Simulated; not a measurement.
# BHCl2+ (quartet): inputs that go wrong

2 inputs are run for BHCl2+ (quartet) as typed; the log has to tell whether the result can be used and what must change.

Computed with an electronic-structure code, Gaussian basis. Level: the settings change from run to run.

22 further runs of the same task are left out: 11 that didn't finish, 11 set aside as unsound or not needed.

## Step 1: What is computed

The geometry is a PBE0/def2-TZVP stationary point (not a proven minimum) of the parent state, kept for this charge and spin.

4 atoms, charge 1, spin multiplicity 4.

Atoms are counted from 1 here; the program's logs count them from 0.

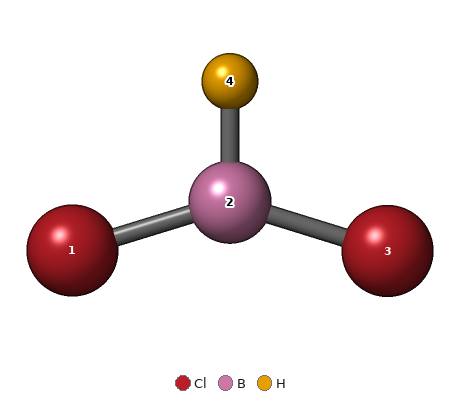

The structure; chlorine red, boron pink, hydrogen amber; atoms are numbered from 1 in the order of the file.

## Step 2: Attempt 1

in.yaml reads:

```yaml
crystal:
  periodic: [false, false, false]
  atoms:
    - {symbol: Cl, position_ang: [0.000000, -0.088841, 1.659008]}
    - {symbol: B, position_ang: [0.000000, 0.424315, 0.000000]}
    - {symbol: Cl, position_ang: [0.000000, -0.088841, -1.659008]}
    - {symbol: H, position_ang: [0.000000, 1.698628, 0.000000]}
basis:
  gaussian: {orbitals: cc-pVDZ}
total_charge: 1
magnetization: {spin_polarized: false, initial_magnetization: 3}
correlation: {method: sc_nevpt2, electrons: valence, active_space: {window: {electrons: 5, orbitals: 5}, states: [{multiplicity: 4, weights: [1, 1]}], root: 2}}
```

The run is started by

```bash
$ dft run in.yaml --threads 1 --pin off --events-out ev --progress --plain --max-ram 2393MiB
```

The program printed:

```text
Error: the active space averages no state 2, counted from zero
```

It took 0.03 s on 1 thread of Arm Neoverse V2, shared host.

**Diagnosis.** The run was refused. The root asked for lies beyond the states averaged. To mend it, average more states or name a lower root.

## Step 3: Attempt 2

in.yaml reads:

```yaml
crystal:
  periodic: [false, false, false]
  atoms:
    - {symbol: Cl, position_ang: [0.000000, -0.088841, 1.659008]}
    - {symbol: B, position_ang: [0.000000, 0.424315, 0.000000]}
    - {symbol: Cl, position_ang: [0.000000, -0.088841, -1.659008]}
    - {symbol: H, position_ang: [0.000000, 1.698628, 0.000000]}
basis:
  gaussian: {orbitals: cc-pVDZ}
total_charge: 1
magnetization: {spin_polarized: false, initial_magnetization: 3}
correlation: {active_space: {ras: {orbitals: [7, 3, 34], electrons: 14, max_holes: 2, max_particles: 2}, fixed_orbitals: true}}
```

Launched as before.

The program printed:

```text
Functional definition: HF
  name "HF"
  cite "Fock, Z. Phys. 61, 126 (1930) doi:10.1007/BF01340294"
  parent pbe
  exchange = exact_x
  correlation = 0
563 factors; integrals over basis functions are off by at most 1.3e-3 eV
mean field evaluation 1: about -25678.7764 eV, gradient 1.1e1 eV
mean field evaluation 2: about -25678.9045 eV, gradient 1.1e1 eV
mean field evaluation 4: about -25680.3020 eV, gradient 2.1e0 eV
mean field evaluation 8: about -25680.4518 eV, gradient 2.3e-1 eV
mean field evaluation 16: about -25680.2595 eV, gradient 2.0e0 eV
mean field evaluation 32: about -25680.4081 eV, gradient 7.4e-1 eV
mean field evaluation 64: about -25680.4525 eV, gradient 5.7e-2 eV
mean field -25680.45259980 eV, -943.7392262068 hartree, gradient 1.4e-6 eV, S^2 3.750000; 8 other end points of the search recorded, 0 dependent functions left out
reference -25680.45259980 eV, -943.7392262068 hartree; 21, 18 occupied and 34, 37 virtual orbitals, 563 factors
Error: 14 electrons in 44 orbitals form no window around the highest filled level of the reference
```

Wall time 1.6 s (1 thread of Arm Neoverse V2, shared host).

Diagnosis: The run stopped with an error. The electron count of the restricted space is wrong. Fix: count the correlated electrons again.

## Step 4: Summary

| attempt | level | ended | cause | time |
| --- | --- | --- | --- | --- |
| 1 | NEVPT2(5,5)/cc-pVDZ | refused | the root asked for lies beyond the states averaged | 0.03 s |
| 2 | CISD/cc-pVDZ | stopped by an error | the electron count of the restricted space is wrong | 1.6 s |

1 refused, 1 stopped by an error.
